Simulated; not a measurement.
# Pb3SO6: a single-point run

The task is a single point on Pb3SO6 that gives the gradients at the nuclei.

Program: an electronic-structure code. Level of theory: DFT, PBE, plane-wave PAW, default files, scalar-relativistic (as first typed). These are calculated values, not measurements.

### 1 The structure to begin with

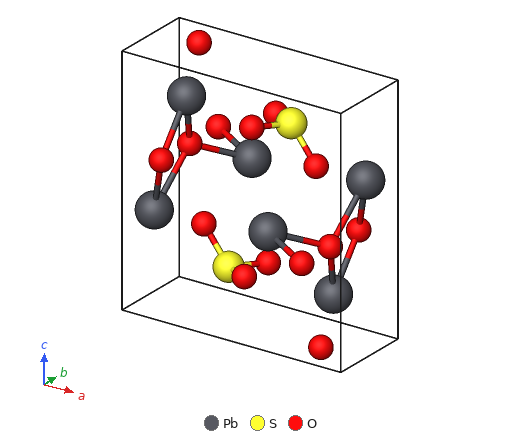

Start, viewed slightly off an axis; lead dark grey, sulfur yellow, oxygen red. Atoms on the faces are drawn again on the opposite ones.

Structure file:

```xyz
20
Lattice="7.1816 0.0000 0.0000 0.0000 5.7848 0.0000 -1.7285 0.0000 7.8651" Properties=species:S:1:pos:R:3 pbc="T T T"
Pb    3.6034    1.4462    3.2642
Pb    1.8497    4.3386    4.6009
Pb    0.1787    1.4462    6.6855
Pb    5.2744    4.3386    1.1796
Pb   -0.0565    1.4462    2.9437
Pb    5.5095    4.3386    4.9214
S     3.6010    1.4462    6.7622
S     1.8520    4.3386    1.1029
O     6.0118    1.4462    0.2120
O    -0.5588    4.3386    7.6531
O     2.7304    2.6580    6.6070
O     2.7227    5.5504    1.2581
O     2.7227    3.1268    1.2581
O     2.7304    0.2344    6.6070
O     5.2415   -0.0036    2.9723
O     0.2116    2.8888    4.8928
O     0.2116    5.7884    4.8928
O     5.2415    2.8960    2.9723
O     4.6543    1.4462    5.6707
O     0.7987    4.3386    2.1944
```

### 2 The calculation

Contents of input.yaml:

```yaml
crystal:
  lattice:
    - [7.1816, 0.0, 0.0]
    - [0.0, 5.7848, 0.0]
    - [-1.72853429, 0.0, 7.865097396]
  atoms:
    - { symbol: Pb, position: [0.6016466952, 0.25, 0.4150227159] }
    - { symbol: Pb, position: [0.3983533048, 0.75, 0.5849772841] }
    - { symbol: Pb, position: [0.2294724416, 0.25, 0.8500260952] }
    - { symbol: Pb, position: [0.7705275584, 0.75, 0.1499739048] }
    - { symbol: Pb, position: [0.0822194614, 0.25, 0.3742683584] }
    - { symbol: Pb, position: [0.9177805386, 0.75, 0.6257316416] }
    - { symbol: S, position: [0.708363829, 0.25, 0.8597698519] }
    - { symbol: S, position: [0.291636171, 0.75, 0.1402301481] }
    - { symbol: O, position: [0.8436023989, 0.25, 0.0269495359] }
    - { symbol: O, position: [0.1563976011, 0.75, 0.9730504641] }
    - { symbol: O, position: [0.5823827048, 0.459475927, 0.8400406348] }
    - { symbol: O, position: [0.4176172952, 0.959475927, 0.1599593652] }
    - { symbol: O, position: [0.4176172952, 0.540524073, 0.1599593652] }
    - { symbol: O, position: [0.5823827048, 0.0405240729, 0.8400406348] }
    - { symbol: O, position: [0.8208103486, -0.000625334, 0.3779065873] }
    - { symbol: O, position: [0.1791896514, 0.499374666, 0.6220934127] }
    - { symbol: O, position: [0.1791896514, 1.000625334, 0.6220934127] }
    - { symbol: O, position: [0.8208103486, 0.500625334, 0.3779065873] }
    - { symbol: O, position: [0.821625115, 0.25, 0.7209910702] }
    - { symbol: O, position: [0.178374885, 0.75, 0.2790089298] }
kpoints:
  mp_grid: { grid: [3, 4, 3] }
scf:
  occupations: { method: fermi_dirac, width: 0.02 }
  max_iter: 3
hamiltonian:
  xc: pbe
  pseudopotentials: { kind: paw }
output:
  forces: true
  stress: true
  populations: true
  efg:
    quadrupole_moments_barn: { S: -0.0694, O: -0.02558 }
    contact_densities: true
```

Run with:

```bash
> dft run input.yaml --threads 1 --pin off --max-ram 3072MiB --backend cpu --events-out ev --progress --plain --runs-dir out
```

The log of the run:

```text
Warning: RAYON_NUM_THREADS=1 ignored (pool sized by the plan → 1); use --threads N
Pb: output.efg is read without spin–orbit coupling, which moves field gradients at and beside such atoms by some per cent and up to a factor of two; PAW files take it under magnetization.noncollinear and magnetization.spin_orbit
Engine: dft, aarch64-unknown-linux-gnu
Pseudopotentials: kind: paw
Pseudopotential: Pb, paw, valence charge 14, recommended cutoff 420 eV (normal), Pb.paw
Pseudopotential: S, paw, valence charge 6, recommended cutoff 420 eV (normal), S.paw
Pseudopotential: O, paw, valence charge 6, recommended cutoff 420 eV (normal), O.paw
Functional definition: PBE
  parameter kappa = 0.804
  parameter beta = 0.06672455060314922
  exchange = pbe_x(kappa = kappa, mu = beta*pi^2/3)
  correlation = pbe_c(beta = beta)
Crystal: 20 atoms, lattice volume = 326.749 Å³
Basis set: ecut = 420 eV, 6387 PW (Γ), exchange–correlation on 100×80×108 points (8 copies of the dense FFT grid, shifted against one another)
Bands: 104, of which v1, the nominal top of the filled ones, is band 84 counted from 1 (83 counted from 0)
Symmetry: 4 space group operations
Space group: P21/m (ITA 11), of the structure as read, at distance tolerance 6.9e-5 Å
k-points: 15 of 36
Non-local potential: Pb, projectors of the file, l = 0: 2, l = 1: 2, l = 2: 2, l = 3: 2
Non-local potential: S, projectors of the file, l = 0: 2, l = 1: 2, l = 2: 2
Non-local potential: O, projectors of the file, l = 0: 2, l = 1: 2, l = 2: 1
PAW form: soft (Blöchl's): semilocal exchange-correlation on the pseudo side does not see the compensation charge
PAW one-centre angular grid: Pb, 590 points (default); XC on 64 Gauss nodes
PAW one-centre angular grid: S, 110 points (default); XC on 64 Gauss nodes
PAW one-centre angular grid: O, 110 points (default); XC on 64 Gauss nodes
Initial density: superposition of atomic densities (neutral atoms: chi_scale 0, normalization atom), corrected by the library's trained network
Initial wavefunctions: pseudopotential atomic-orbital guess
Functional: x = pbe(κ = 0.804, μ = 0.2195149727645171), c = pbe(β = 0.06672455060314922)
SCF iter   1: F=—  HF=-80048.328063 eV  |F-HF|=—  |Δ(HF+E_count)|=         —  Δρ=1.89e-3  dr2=1.62e-2  ethr=1.77e-3  ⟨swp⟩=9.1  Hψ=17274  notcnv=0
preconditioner: auto → Resta (q_TF=auto, 2.442 Å⁻¹)  ε∞=3.8  [insulator: Δε(μ)=2.936 eV  Ē_g=15.890 eV  σ=0.020 eV  W_gap=1.00  n_scr=86 (ndim 8)  ℏωp=26.6 eV  f_vac=0.055  D(μ)=0.00/eV (n_scr^D=0)  ε∞_Penn≈3.8]
SCF iter   2: F=—  HF=-80048.319052 eV  |F-HF|=—  |Δ(HF+E_count)|=   9.01e-3  Δρ=1.04e-3  dr2=3.98e-3  ethr=9.62e-6  ⟨swp⟩=6.0  Hψ=8797  notcnv=0
SCF iter   3: F=—  HF=-80048.325773 eV  |F-HF|=—  |Δ(HF+E_count)|=   6.72e-3  Δρ=7.45e-4  dr2=1.91e-3  ethr=2.37e-6  ⟨swp⟩=5.7  Hψ=7556  notcnv=0
Error: did not converge after 3 iterations: dr2 = 1.91e-3 (threshold 1.00e-7), under the density mixer `msr1`, which `scf.mixing.algorithm: auto` chose by the deck's other keys (type `scf.mixing.algorithm: msr1` to keep it); raise `scf.max_iter`, which need not help a stalled SCF, or adjust the mixing (`scf.mixing`) or, under a smearing, its width (`scf.occupations.width`, in either direction: another width is another result); this SCF holds its density and magnetisation to the symmetry operations that it keeps, and cannot end on a state that breaks one of them: if the state sought breaks one, re-run with `crystal.symmetry.detect: false`, without `crystal.symmetry.time_reversal: true`, on a non-collinear deck whose state breaks time reversal, with `crystal.symmetry.time_reversal: false` beside it (there exact exchange or a DFT+U term alone can polarise the run; a magnetic state wants starting moments), where the deck allows it (that run may end on another state, and need not converge either); this run sums exchange and correlation on more points than the dense box has (`basis.xc_grid`), where a deck that converges on the dense box may not converge: try another level (where the key is left out runs that use forces, runs that use the stress, dielectric runs by a finite field, finite-displacement phonons, runs of phonons.displacement_patterns under a GGA or a meta-GGA, phonons by method: dfpt, dielectric runs by the response, runs on support functions, runs on PAW files under a meta-GGA or a hybrid on one, runs at kind: all_electron or under a hybrid on a GGA, runs under a text's formulas of a gradient, and runs on PAW files that evaluate rPW86 or Becke's exchange or LYP's correlation can take a finer level, which can go by the root key accuracy; a number is taken as typed), or, where it is served, `1`, the dense box, on which forces and the stress change with where the atoms sit on the grid; a lower level also moves a field's Born charges, by the response (dielectric, § Limitations, in the input reference) or by a finite field; under a meta-GGA, try another mixer (`scf.mixing.algorithm: anderson` or `broyden`); mind that the stability of the state on which such a run converges can go unchecked at the default of `scf.lower_state_search`; see `basis.xc_grid`, Limitations — the other mixer that `auto` picks from is left to try (`scf.mixing.algorithm: broyden`); it can need more iterations, either can converge an SCF that the other leaves open, and the two can end on different states; the input reference at `scf.mixing.algorithm` says more, and from which start to try it
```

Wall time 30 s (1 thread of Arm Neoverse V2, shared host); peak memory 0.73 GiB.

### 3 What went wrong

After 3 cycles the loop was ended unconverged. The density residual dr2 fell from 0.0162 to 0.00191 eV (threshold 1.0e-7) and was still falling. Nothing that it prints is a result.

The suspect setting: scf.max_iter is 3. The limit on iterations ended the loop before it was done.

What to do: delete scf.max_iter (the default then holds).

### 4 Second try

Other changes include hamiltonian.pseudopotentials, magnetization.noncollinear, magnetization.spin_orbit.

input.yaml, as its differences from that of step 2:

```diff
@@ -30,6 +30,5 @@
   occupations: { method: fermi_dirac, width: 0.02 }
-  max_iter: 3
 hamiltonian:
   xc: pbe
-  pseudopotentials: { kind: paw }
+  pseudopotentials: { kind: paw_fr }
 output:
@@ -41 +40,4 @@
     contact_densities: true
+magnetization:
+  noncollinear: true
+  spin_orbit: true
```

Run with:

```bash
> dft run input.yaml --threads 1 --pin off --max-ram 3072MiB --backend cpu --events-out ev --progress --plain --runs-dir out
```

From the output:

```text
[...]
Basis set: ecut = 420 eV, 6387 PW (Γ), exchange–correlation on 100×80×108 points (8 copies of the dense FFT grid, shifted against one another)
[...]
Magnetic group: BNS 11.51 (UNI 58), of the structure as read, at distance tolerance 6.9e-5 Å
k-points: 15 of 36
[...]
SCF iter   1: F=—  HF=-80285.787679 eV  |F-HF|=—  |Δ(HF+E_count)|=         —  Δρ=7.98e-2  dr2=2.68e1  dr2_m=0.00e0 (ungated)  ethr=3.10e-3  |M|=0.00e0 ∫|m|=0.00e0 μB  |m|>n=0.0e0 m-floor=0.0e0 τ_xc=0.0e0  β_m=0.30  ⟨swp⟩=6.3  Hψ=7896  notcnv=0  defer=232
preconditioner: auto → Resta (q_TF=auto, 2.442 Å⁻¹)  ε∞=3.7  [insulator: Δε(μ)=2.896 eV  Ē_g=16.102 eV  σ=0.020 eV  W_gap=1.00  n_scr=86 (ndim 8)  ℏωp=26.6 eV  f_vac=0.008  D(μ)=0.00/eV (n_scr^D=0)  ε∞_Penn≈3.7]
[...]
SCF iter   2: F=—  HF=-80280.536029 eV  |F-HF|=—  |Δ(HF+E_count)|=    5.25e0  Δρ=4.18e-2  dr2=6.82e0  dr2_m=0.00e0 (ungated)  ethr=3.10e-3  |M|=0.00e0 ∫|m|=0.00e0 μB  |m|>n=0.0e0 m-floor=0.0e0 τ_xc=0.0e0  β_m=0.42  ⟨swp⟩=2.9  Hψ=3107  notcnv=0  defer=498
[...]
SCF iter  11: F=—  HF=-80278.935843 eV  |F-HF|=—  |Δ(HF+E_count)|=   7.61e-7  Δρ=6.75e-6  dr2=1.39e-7  dr2_m=0.00e0 (ungated)  ethr=4.18e-10  |M|=0.00e0 ∫|m|=0.00e0 μB  |m|>n=0.0e0 m-floor=0.0e0 τ_xc=0.0e0  β_m=0.76  ⟨swp⟩=2.0  Hψ=2565  notcnv=0  defer=494
SCF iter  12: F=-80278.935843 eV  HF=-80278.935843 eV  |F-HF|=3.67e-9  |Δ(HF+E_count)|=   3.00e-8  Δρ=2.82e-6  dr2=2.18e-8  dr2_m=0.00e0 (ungated)  ethr=5.95e-11  |M|=0.00e0 ∫|m|=0.00e0 μB  |m|>n=0.0e0 m-floor=0.0e0 τ_xc=0.0e0  ⟨swp⟩=14.7  Hψ=9435  notcnv=0
[...]
SCF converged after 12 iterations
Magnetization: |M| = 0.0000 μB,  M = (+0.0000, +0.0000, +0.0000) μB
[...]
Free energy (F): -80278.935843 eV
[...]
E sigma→0 (E₀):  -80278.935843 eV
Fermi energy:    8.396793 eV
[...]
  P = ⅓ Tr σ = 2.7441 GPa (27.441 kbar)
[...]
```

Run time: 9.3 min. Hardware: 1 thread of Arm Neoverse V2, shared host; peak memory 2.2 GiB.

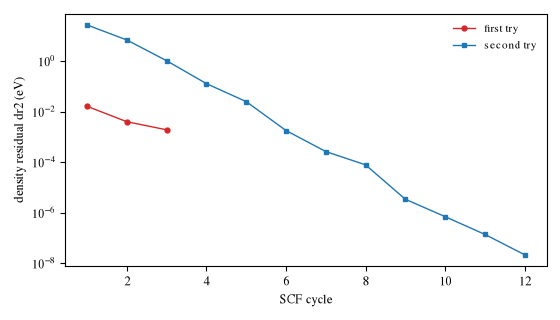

Residuals of both tries.

The printed gradients, by site:

| site | atoms | first shell | V_zz (10²¹ V/m²) | η | C_Q (MHz) |
| --- | --- | --- | --- | --- | --- |
| Pb1 | 1, 2 | 2 O at 2.21 Å, angle 82°; also 3 O at 2.63–2.76 Å | 62.3 | 0.90 | – |
| Pb3 | 3, 4 | 2 O at 2.30 Å, angle 78°; also 7 O at 2.83–3.14 Å | 48.7 | 0.87 | – |
| Pb5 | 5, 6 | 4 O at 2.38–2.44 Å; also 3 O at 2.95–3.11 Å | -20.1 | 0.03 | – |
| S | 7, 8 | 4 O at 1.48–1.52 Å | -1.16 | 0.54 | 1.94 (³³S) |
| O9 | 9, 10 | 1 S at 1.48 Å; also 3 Pb at 2.95–3.14 Å | 13.18 | 0.07 | -8.15 (¹⁷O) |
| O11 | 11, 12, 13, 14 | 1 S at 1.50 Å; also 3 Pb at 2.76–3.07 Å | 13.25 | 0.04 | -8.19 (¹⁷O) |
| O15 | 15, 16, 17, 18 | 4 Pb at 2.21–2.44 Å | 2.70 | 0.32 | -1.67 (¹⁷O) |
| O19 | 19, 20 | 1 S at 1.52 Å; also 4 Pb at 2.63–3.11 Å | 12.87 | 0.21 | -7.96 (¹⁷O) |

Conventions: |V_zz| ≥ |V_yy| ≥ |V_xx|, η = (V_xx − V_yy)/V_zz, C_Q = eQV_zz/h. Nuclear quadrupole moments: year-2017 set (Pyykkö). A dash under C_Q marks elements without a common quadrupolar isotope.

### 5 Results

```
                           quantity                        value
                          first try  not converged, 3 SCF cycles
                              cause  too low a cap on iterations
                         second try     converged, 12 SCF cycles
energy (zero set by the potentials)               -80278.9358 eV
                           pressure                     2.74 GPa
                    gap on the mesh                      2.75 eV
                      largest force                   0.068 eV/Å
               largest V_zz in size      62.3 × 10²¹ V/m² at Pb1
```

In words: The second try converges in 12 SCF cycles. The largest force in the second run is 0.068 eV/Å, so the atoms are not at their relaxed places.

These are semilocal Kohn-Sham gaps, which aren't the measured quantity. Such gaps usually fall short of the measured ones.
